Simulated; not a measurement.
# Band structures of GaP, GaAs and GaSb

GaP, GaAs and GaSb in one structure type (F4̄3m), each computed with PBE. They differ in one element alone, P, As and Sb, which stand in one column of the periodic table. Each panel has its zero at its own valence-band top.

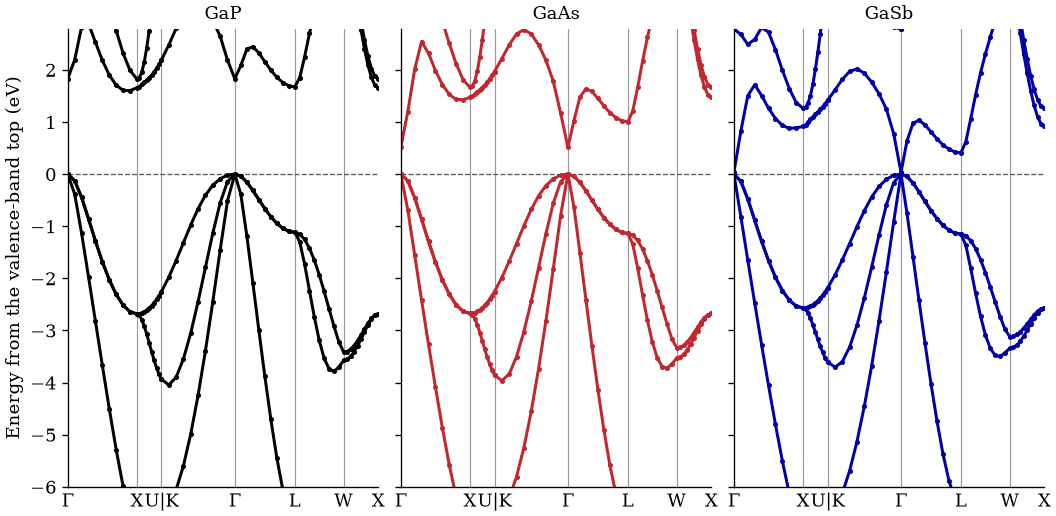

| compound | a (Å) | gap on the path (eV) | kind | valence top | conduction bottom |
| --- | --- | --- | --- | --- | --- |
| GaP | 5.45 | 1.60 | indirect | Γ | between X and Γ (about 10 % of the way from X) |
| GaAs | 5.65 | 0.52 | direct | Γ | Γ |
| GaSb | 6.12 | 0.03 | direct | Γ | Γ |

From GaP to GaSb the gap falls at each step, from 1.60 to 0.03 eV. GaP is indirect, GaAs is direct and GaSb is direct. Spin–orbit coupling is left out, which matters most for the heaviest of them.

Measured cost of the runs behind these results (SCF and bands, PBE, 2 atoms, cutoff 420 eV), all on 1 × NVIDIA H100 80GB HBM3 (shared by up to 6 runs) with 3 threads of AMD EPYC 7R13 (Zen 3), shared host:

| formula | k-mesh | wall time |
| --- | --- | --- |
| GaP | 8×8×8 | 5.7 s |
| GaAs | 8×8×8 | 5.4 s |
| GaSb | 6×6×6 | 6.3 s |
